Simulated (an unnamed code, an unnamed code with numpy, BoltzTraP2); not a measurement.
# How the level of theory moves the band edges of CdS (Greenockite)

Wanted: gap, extrema and masses of CdS (Greenockite) under several levels of theory at one cell.

Method: DFT PBE, scalar-relativistic, plane waves, PAW, in the first sound run; inputs show where later runs differ, in the unnamed code.

The database entry behind the starting cell differs from later determinations by our own check (about 0.35 % long), so it need not match the best structure at ambient conditions.

### Step 1. Starting point

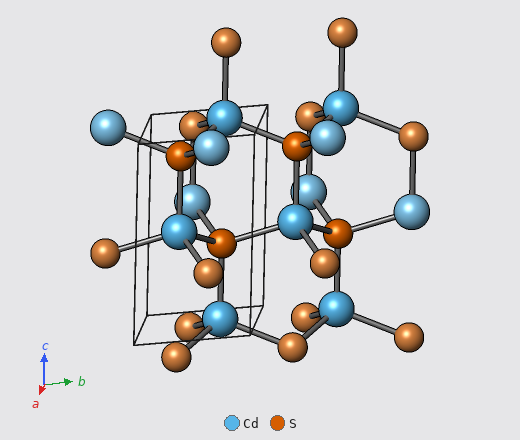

The cell as given, slightly off an axis (cadmium blue, sulfur orange). 1×2×1 cells are drawn. Some periodic images of atoms are drawn too.

### Step 2. The cell as tabulated

The cell keeps its given size, so that the results do not carry the functional's error in volume. The ions relax in it.

The input, input.yaml:

```yaml
crystal:
  lattice:
    - [4.15, 0.0, 0.0]
    - [-2.075, 3.594005, 0.0]
    - [0.0, 0.0, 6.737]
  atoms:
    - { symbol: Cd, position: [0.333333, 0.666667, 0.0] }
    - { symbol: Cd, position: [0.666667, 0.333333, 0.5] }
    - { symbol: S, position: [0.333333, 0.666667, 0.375] }
    - { symbol: S, position: [0.666667, 0.333333, 0.875] }
kpoints:
  mp_grid: { grid: [9, 9, 4] }
hamiltonian:
  xc: pbe
scf:
  occupations: { method: gaussian, width: 0.02 }
output:
  forces: true
  stress: true
  eigenvalues: true
  populations: true
relax:
  adjacent_minimum: "off"
  f_tol: 0.001
  max_steps: 60
```

On the command line:

```sh
$ dft run input.yaml --threads 2 --pin off --max-ram 5120MiB --backend cpu --events-out ev --progress --plain --runs-dir out
```

Numbers of over 12 decimals in the logs are rounded to 6 here.

The log of the run:

```text
[...]
atoms:
    - { symbol: Cd, position: [0.333333, 0.666667, -0.00103017] }
    - { symbol: Cd, position: [0.666667, 0.333333, 0.498970] }
    - { symbol: S, position: [0.333333, 0.666667, 0.376030] }
    - { symbol: S, position: [0.666667, 0.333333, 0.876030] }
--- Löwdin populations: 4 sites ---
  site symbol       q [e]
     0     Cd     18.7277
     1     Cd     18.7277
     2      S      7.0803
     3      S      7.0803
  spilling = 0.007387 (of n_electrons = 52.000000)
[key lines of the parts left out:]
SCF converged after 4 iterations
Free energy (F): -18315.639399 eV
Fermi energy:    7.329183 eV
P = ⅓ Tr σ = 2.0683 GPa (20.683 kbar)
```

It took 11 s on 2 threads of Intel Xeon Platinum 8488C (Sapphire Rapids), shared host; peak memory 0.46 GiB.

Step by step:

```csv
step,energy less that of the first step (eV),largest force component (eV/Å)
1,0.0000,0.0681
2,-0.0008,0.0269
3,-0.0009,0.0006
4,-0.0009,0.0006
```

Forces are held to the 12 operations that the run works with; a distortion that breaks them can't arise in this run.

The relaxed structure:

```xyz
4
Lattice="4.1500 0.0000 0.0000 -2.0750 3.5940 0.0000 0.0000 0.0000 6.7370" Properties=species:S:1:pos:R:3 pbc="T T T"
Cd    0.0000    2.3960   -0.0069
Cd    2.0750    1.1980    3.3616
S     0.0000    2.3960    2.5333
S     2.0750    1.1980    5.9018
```

Numbers from this step:

- free energy: -18315.6394 eV
- pressure: 2.068 GPa
- energy per atom: -4578.9098 eV
- volume per atom: 25.12 Å³
- VBM k: 0, 0, 0
- CBM k: 0, 0, 0
- gap on the ground-state mesh: 1.200 eV
- direct gap on the ground-state mesh: 1.200 eV

The relaxation ends 0.2 meV an atom lower, with a largest force component of 6.3e-4 eV/Å.

### Step 3. Effective masses

The curvature is taken from levels at small steps around each extremum, in 13 directions and at two step lengths.

The input, input.yaml:

```yaml
crystal:
  lattice:
    - [4.1499997542, 0.0, 0.0]
    - [-2.0749998771, 3.5940052129, 0.0]
    - [0.0, 0.0, 6.737]
  atoms:
    - { symbol: Cd, position: [0.3333333333, 0.6666666667, -0.0010301667] }
    - { symbol: Cd, position: [0.6666666667, 0.3333333333, 0.4989698333] }
    - { symbol: S, position: [0.3333333333, 0.6666666667, 0.3760301667] }
    - { symbol: S, position: [0.6666666667, 0.3333333333, 0.8760301667] }
kpoints:
  mp_grid: { grid: [9, 9, 4] }
hamiltonian:
  xc: pbe
scf:
  occupations: { method: gaussian, width: 0.01 }
  n_extra_bands: 10
output:
  eigenvalues: true
  eigenstates:
    kpoints:
      - [0.0, 0.0, 0.0]
      - [0.005283944, -0.002641972, 0.0]
      - [0.0, 0.00457603, 0.0]
      - [0.0, 0.0, 0.008577815]
      - [0.003736312, 0.001367585, 0.0]
      - [0.003736312, -0.005103898, 0.0]
      - [0.003736312, -0.001868156, 0.006065431]
      - [0.003736312, -0.001868156, -0.006065431]
      [... 98 more points cut here ...]
checkpoint:
  read: start.run
  write: ck
  compress: false
  write_wavefunctions: false
  write_every: 100000
```

The log of the run:

```text
Warning: checkpoint.read: basis.xc_grid differs: saved 2, current 1 (points along each axis for each point of the dense box; where the key is left out runs that use forces, runs that use the stress, dielectric runs by a finite field, finite-displacement phonons, runs of phonons.displacement_patterns under a GGA or a meta-GGA, phonons by method: dfpt, dielectric runs by the response, runs on support functions, runs on [...]
[...]
--- Band table (eV; the first three rows and the last of 36) ---
  k-point 0: bands = [... 22 lower, 5.9852, 6.6920, 6.7289, 6.7289, 7.9292, 9.5010, 13.1894, 13.1894, ... 6 higher]
  k-point 1: bands = [... 22 lower, 6.0881, 6.0881, 6.6134, 6.6134, 8.8104, 9.5770, 13.0252, 13.2574, ... 6 higher]
  k-point 2: bands = [... 22 lower, 6.3444, 6.3444, 6.3444, 6.3444, 9.5640, 9.5640, 12.8910, 12.8910, ... 6 higher]
  k-point 35: bands = [... 22 lower, 4.3443, 4.3443, 5.6403, 5.6403, 11.1229, 11.1229, 12.8436, 12.8436, ... 6 higher]
[key lines of the parts left out:]
SCF converged after 2 iterations
Free energy (F): -18315.639445 eV
Fermi energy:    7.329104 eV
```

Run time: 11 s. Hardware: 2 threads; peak memory 0.49 GiB.

Numbers from this step:

- energy per atom: -4578.9099 eV
- gap: 1.200 eV
- least direct gap at the extrema: 1.200 eV

Principal masses from central differences at 0.008 and 0.03 1/Å; none where several bands meet, where no mass tensor could be fitted or where the gap at the point is too small for a parabola. Band extrema:

```csv
band,point,k1,k2,k3,valleys in the zone,degeneracy,E - E_VBM (eV),direct gap there (eV),m1 (m_e),m2 (m_e),m3 (m_e),DOS mass of one valley (m_e),conductivity mass (m_e),non-parabolicity (1/eV)
conduction,Γ,0,0,0,1,1,1.2,1.2,0.124,0.132,0.132,0.129,0.129,-
valence,Γ,0,0,0,1,2,0,1.2,-,-,-,-,-,-
```

The refined gap is 1.200 eV, within a few meV of the value on the ground-state mesh.

### Step 4. Self-consistent run, PBE with spin–orbit coupling

This step: DFT PBE, spin-orbit coupling, plane waves, PAW (unnamed code).

input.yaml, the sections that differ from step 3:

```yaml
hamiltonian:
  xc: pbe
  pseudopotentials: { kind: paw_fr }
scf:
  occupations: { method: gaussian, width: 0.01 }
output:
  forces: true
  stress: true
  eigenvalues: true
  populations: true
magnetization:
  noncollinear: true
  spin_orbit: true
# crystal, kpoints: as in step 3
# checkpoint: removed
```

The log of the run:

```text
[...]
non-collinear run that drives no moment, with spin-orbit: no starting moment large enough to seed its density (crystal.atoms[].spin), no starting occupations that ask for one, no magnetisation constraint and no magnetic field, so the semilocal B_xc is pinned to zero
Crystal: 4 atoms, lattice volume = 100.483 Å³
[...]
k-point 2: bands = [... 48 lower, 6.3637, 6.3637, 6.3637, 6.3637, 9.5625, 9.5625, 9.5625, 9.5625, ... 8 higher]
  k-point 35: bands = [... 48 lower, 5.6340, 5.6340, 5.6445, 5.6445, 11.0989, 11.0989, 11.1429, 11.1429, ... 8 higher]
--- Löwdin populations: 4 sites ---
  site symbol       q [e]
     0     Cd     18.7272
     1     Cd     18.7272
     2      S      7.0796
     3      S      7.0796
  spilling = 0.007432 (of n_electrons = 52.000000)
[key lines of the parts left out:]
SCF converged after 8 iterations
Magnetization: |M| = 0.0000 μB,  M = (+0.0000, +0.0000, +0.0000) μB
Free energy (F): -18321.027920 eV
Fermi energy:    7.337273 eV
P = ⅓ Tr σ = 2.0104 GPa (20.104 kbar)
```

It took 19 s on 2 threads; peak memory 0.82 GiB.

Numbers from this step:

- free energy: -18321.0279 eV
- pressure: 2.010 GPa
- energy per atom: -4580.2570 eV
- gap on the ground-state mesh: 1.186 eV
- direct gap on the ground-state mesh: 1.186 eV

Between step 3 and this run (PBE spin-orbit and other band count) the value for the gap on the ground-state mesh moves from 1.20 eV to 1.19 eV.

### Step 5. Effective masses, PBE with spin–orbit coupling

input.yaml, the sections that differ from step 4:

```yaml
scf:
  occupations: { method: gaussian, width: 0.01 }
  n_extra_bands: 20
output:
  eigenvalues: true
  eigenstates:
    kpoints:
      - [0.0, 0.0, 0.0]
      - [0.005283944, -0.002641972, 0.0]
      - [0.0, 0.00457603, 0.0]
      - [0.0, 0.0, 0.008577815]
      - [0.003736312, 0.001367585, 0.0]
      - [0.003736312, -0.005103898, 0.0]
      - [0.003736312, -0.001868156, 0.006065431]
      - [0.003736312, -0.001868156, -0.006065431]
      [... 98 more points cut here ...]
checkpoint:
  read: start.run
  write: ck
  compress: false
  write_wavefunctions: false
  write_every: 100000
# crystal, kpoints, hamiltonian, magnetization: as in step 4
```

The log of the run:

```text
[...]
Crystal: 4 atoms, lattice volume = 100.483 Å³
Basis set: ecut = 420 eV, 1973 PW (Γ)
Bands: 72, of which v1, the nominal top of the filled ones, is band 52 counted from 1 (51 counted from 0)
Symmetry: 12 space group operations + 12 with time reversal
[...]
k-points: 36 of 324 (time reversal used)
[...]
k-point 0: bands = [... 48 lower, 6.7306, 6.7306, 6.7443, 6.7443, 7.9301, 7.9301, 9.5004, 9.5004, ... 16 higher]
  k-point 1: bands = [... 48 lower, 6.5984, 6.5984, 6.6304, 6.6304, 8.8104, 8.8104, 9.5758, 9.5758, ... 16 higher]
  k-point 2: bands = [... 48 lower, 6.3636, 6.3636, 6.3636, 6.3636, 9.5624, 9.5624, 9.5624, 9.5624, ... 16 higher]
  k-point 35: bands = [... 48 lower, 5.6339, 5.6339, 5.6444, 5.6444, 11.0989, 11.0989, 11.1428, 11.1428, ... 16 higher]
[key lines of the parts left out:]
SCF converged after 3 iterations
Magnetization: |M| = 0.0000 μB,  M = (+0.0000, +0.0000, +0.0000) μB
Free energy (F): -18321.027966 eV
Fermi energy:    7.337216 eV
```

The job ended after 68 s (2 threads; peak memory 1 GiB; 2.2 min of CPU time).

This step gave:

```yaml
free_energy: -18321.0280 eV
gap: 1.186 eV
valence_splittings: 0.0138, 0.0655 eV below the top, at the valence-band maximum
least_direct_gap_at_the_extrema: 1.186 eV
```

Principal masses from central differences at 0.008 and 0.03 1/Å; none where several bands meet, where no mass tensor could be fitted or where the gap at the point is too small for a parabola; none for the valence maximum, since another band lies close below it and the curvature changes within a few kT or between the two step lengths. Band extrema:

```csv
band,point,k1,k2,k3,valleys in the zone,degeneracy,E - E_VBM (eV),direct gap there (eV),m1 (m_e),m2 (m_e),m3 (m_e),DOS mass of one valley (m_e),conductivity mass (m_e),non-parabolicity (1/eV)
conduction,Γ,0,0,0,1,2,1.186,1.186,0.124,0.132,0.132,0.129,0.129,-
valence,Γ,0,0,0,1,2,0,1.186,-,-,-,-,-,-
```

The gap goes from 1.20 eV at the first level to 1.19 eV, with spin–orbit coupling as the only change.

### Step 6. Self-consistent run, LDA

This step: DFT LDA, scalar-relativistic, plane waves, PAW (unnamed code).

input.yaml, the sections that differ from step 5:

```yaml
hamiltonian:
  xc: lda
scf:
  occupations: { method: gaussian, width: 0.01 }
output:
  forces: true
  stress: true
  eigenvalues: true
  populations: true
# crystal, kpoints: as in step 5
# magnetization: removed
# checkpoint: removed
```

The log of the run:

```text
[...]
Crystal: 4 atoms, lattice volume = 100.483 Å³
Basis set: ecut = 420 eV, 1973 PW (Γ)
Bands: 32, of which v1, the nominal top of the filled ones, is band 26 counted from 1 (25 counted from 0)
Symmetry: 12 space group operations
[...]
k-points: 36 of 324 (time reversal used)
[...]
k-point 2: bands = [... 22 lower, 6.0522, 6.0522, 6.0522, 6.0522, 9.0438, 9.0438, 12.3884, 12.3884, ... 2 higher]
  k-point 35: bands = [... 22 lower, 3.9901, 3.9901, 5.3346, 5.3346, 10.6258, 10.6258, 12.3337, 12.3337, ... 2 higher]
--- Löwdin populations: 4 sites ---
  site symbol       q [e]
     0     Cd     18.7554
     1     Cd     18.7554
     2      S      7.0373
     3      S      7.0373
  spilling = 0.007973 (of n_electrons = 52.000000)
[key lines of the parts left out:]
SCF converged after 7 iterations
Free energy (F): -17977.241880 eV
Fermi energy:    6.904766 eV
P = ⅓ Tr σ = -3.1233 GPa (-31.233 kbar)
```

Run time: 3.7 s. Hardware: 2 threads; peak memory 0.43 GiB.

Numbers from this step:

```yaml
free_energy: -17977.2419 eV
pressure: -3.123 GPa
energy_per_atom: -4494.3105 eV
gap_on_the_ground_state_mesh: 0.9159 eV
direct_gap_on_the_ground_state_mesh: 0.9159 eV
```

Between step 3 and this run (LDA and other band count) the value for the gap on the ground-state mesh moves from 1.20 eV to 0.916 eV.

### Step 7. Curvature at the band edges, LDA

The geometry of step 3 again, with the functional changed.

input.yaml, the sections that differ from step 6:

```yaml
scf:
  occupations: { method: gaussian, width: 0.01 }
  n_extra_bands: 10
output:
  eigenvalues: true
  eigenstates:
    kpoints:
      - [0.0, 0.0, 0.0]
      - [0.005283944, -0.002641972, 0.0]
      - [0.0, 0.00457603, 0.0]
      - [0.0, 0.0, 0.008577815]
      - [0.003736312, 0.001367585, 0.0]
      - [0.003736312, -0.005103898, 0.0]
      - [0.003736312, -0.001868156, 0.006065431]
      - [0.003736312, -0.001868156, -0.006065431]
      [... 98 more points cut here ...]
checkpoint:
  read: start.run
  write: ck
  compress: false
  write_wavefunctions: false
  write_every: 100000
# crystal, kpoints, hamiltonian: as in step 6
```

Total energies of two functionals don't compare.

The log of the run:

```text
[...]
Crystal: 4 atoms, lattice volume = 100.483 Å³
Basis set: ecut = 420 eV, 1973 PW (Γ)
Bands: 36, of which v1, the nominal top of the filled ones, is band 26 counted from 1 (25 counted from 0)
Symmetry: 12 space group operations
[...]
k-points: 36 of 324 (time reversal used)
[...]
--- Band table (eV; the first three rows and the last of 36) ---
  k-point 0: bands = [... 22 lower, 5.6853, 6.4073, 6.4468, 6.4468, 7.3627, 8.9683, 12.7155, 12.7155, ... 6 higher]
  k-point 1: bands = [... 22 lower, 5.7902, 5.7902, 6.3280, 6.3280, 8.3055, 9.0455, 12.5349, 12.7882, ... 6 higher]
  k-point 2: bands = [... 22 lower, 6.0522, 6.0522, 6.0522, 6.0522, 9.0438, 9.0438, 12.3884, 12.3884, ... 6 higher]
  k-point 35: bands = [... 22 lower, 3.9901, 3.9901, 5.3346, 5.3346, 10.6258, 10.6258, 12.3337, 12.3337, ... 6 higher]
[key lines of the parts left out:]
SCF converged after 2 iterations
Free energy (F): -17977.241880 eV
Fermi energy:    6.904755 eV
```

Run time: 11 s. Hardware: 2 threads; peak memory 0.49 GiB; 21 s of CPU time.

Numbers from this step:

- gap: 0.9159 eV
- least direct gap at the extrema: 0.9159 eV

Principal masses from central differences at 0.008 and 0.03 1/Å; none where several bands meet, where no mass tensor could be fitted or where the gap at the point is too small for a parabola. Band extrema:

```csv
band,point,k1,k2,k3,valleys in the zone,degeneracy,E - E_VBM (eV),direct gap there (eV),m1 (m_e),m2 (m_e),m3 (m_e),DOS mass of one valley (m_e),conductivity mass (m_e),non-parabolicity (1/eV)
conduction,Γ,0,0,0,1,1,0.9159,0.9159,0.0988,0.104,0.104,0.103,0.103,1
valence,Γ,0,0,0,1,2,0,0.9159,-,-,-,-,-,-
```

The gap goes from 1.20 eV at the first level to 0.92 eV.

### Step 8. The levels side by side

This step: a comparison of the levels above (unnamed code with numpy post-processing).

Conductivity masses. Electrons: from the curvature at the edge. Holes: thermal values at 300 K, over all valleys and branches. CPU times add up the ground-state, band and mass runs of each level on shared hosts; where the first level's ground state is a relaxation, they do not compare like with like.

```csv
level,gap (eV),VBM,CBM,electron conductivity mass (mₑ),hole conductivity mass (mₑ),CPU (s)
"PBE, PAW",1.200,Γ,Γ,0.129,1.29,89
"PBE, spin-orbit coupling, PAW",1.186,Γ,Γ,0.129,1.31,413
"LDA, PAW",0.916,Γ,Γ,0.103,1.25,72
```

### Step 9. Outcome

```yaml
pbe_paw: gap 1.20 eV, Γ to Γ, electron conductivity mass 0.129 mₑ
pbe_spin_orbit_coupling_paw: gap 1.19 eV, Γ to Γ, electron conductivity mass 0.129 mₑ
lda_paw: gap 0.92 eV, Γ to Γ, electron conductivity mass 0.103 mₑ
```

In words: The electron mass follows the gap, from 0.10 to 0.13 mₑ, so it needs a level that gets the gap right. At the common cell the levels leave pressures from -3.1 to 2.1 GPa; each relaxed on its own would give another gap. Spin–orbit coupling changes the gap by -0.01 eV. The widest gap comes from a level without spin–orbit coupling, which acts on the edges that have heavy-atom p or d character. Every level here is semilocal, and such functionals tend to give gaps that are too small, so their spread is no measure of the error. All levels share one cell, so the differences come from the level of theory, with the cutoffs and files that go with it.

[Launcher and loader lines and one remark on files are left out of these logs.]

[Logs are printed without paths, hosts, clocks, repeated set-up lines and the standing remarks that a program may print on its own settings, such as how far it seeks lower states.]

[Hosts, paths, dates, database ids (printed as entryN), source tags and the programs' standing remarks are cut or masked in the printed files.]
